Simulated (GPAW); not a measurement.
SnS2 (P-3m1): how ε∞ follows the gap

The empty bands of SnS2 (P-3m1) are shifted up rigidly by Δ, and ε∞ along x is computed for each shift. x, y and z are the Cartesian axes of the input cell.

It takes space group P-3m1 (No. 164, trigonal). The conventional cell has a = 3.639 Å, b = 3.639 Å, c = 5.868 Å, α = 90.00°, β = 90.00°, γ = 120.00°. Around Sn on site a lie 6 S at 2.56 Å. S on site d has 3 Sn at 2.56 Å as nearest neighbours.

Method: GPAW 26.7.0, PBE, RPA, k-mesh 12×12×5, local fields up to 50 eV, Lorentzian half width 0.15 eV.

Launch of the response step: `OMP_NUM_THREADS=1 python df.py`. The series took 6.0 min in all, its band step included, on 1 thread of Arm Neoverse V2, on a shared host.

| Δ (eV) | ε∞ along x |
| --- | --- |
| 0.00 | 7.946 |
| 0.40 | 7.440 |
| 0.80 | 7.012 |
| 1.20 | ? |
| 1.60 | 6.323 |
| 2.00 | 6.040 |

With one effective transition at E₀ and fixed dipole strength, ε∞ − 1 = A/(E₀ + Δ), so 1/(ε∞ − 1) is linear in Δ.

Working, on the rows shown:

| x = Δ (eV) | y = 1/(ε∞ − 1) |
| --- | --- |
| 0 | 0.143968 |
| 0.4 | 0.15528 |
| 0.8 | 0.166334 |
| 1.6 | 0.187864 |
| 2 | 0.198413 |

Means: x̄ = 0.96, ȳ = 0.17037. Σ(x − x̄)(y − ȳ) = 0.0748, Σ(x − x̄)² = 2.752. Slope = 0.0748 / 2.752 = 0.02718; intercept = ȳ − slope · x̄ = 0.14428. Turned back into ε∞ along x, the line misses the rows shown by at most 0.015.

What does the fit predict for the withheld row, and how well does it do?

At x = 1.2 the line gives y = 0.1769, that is 6.653. The run gave 6.644, so the interpolation is off by 0.0091, 0.5 % of the range in the table.

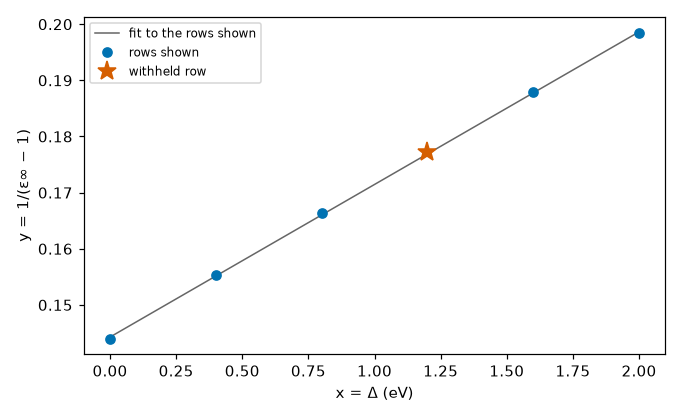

Refitted with all rows, the slope is 0.0272 and the intercept 0.1443. These give E₀ = intercept/slope = 5.3 eV, far above the least direct gap of 1.96 eV: most of the screening comes from transitions well over the edge. Over the first step ε∞ falls by 16 % per eV. The cell comes from an older database entry, whose edges can be off by a per cent or so. Excitons are left out; PBE gaps are as a rule too small. The values come from a sum over the points of one k-mesh and carry its error, which grows as the direct gap shrinks. Spin-orbit coupling is left out.
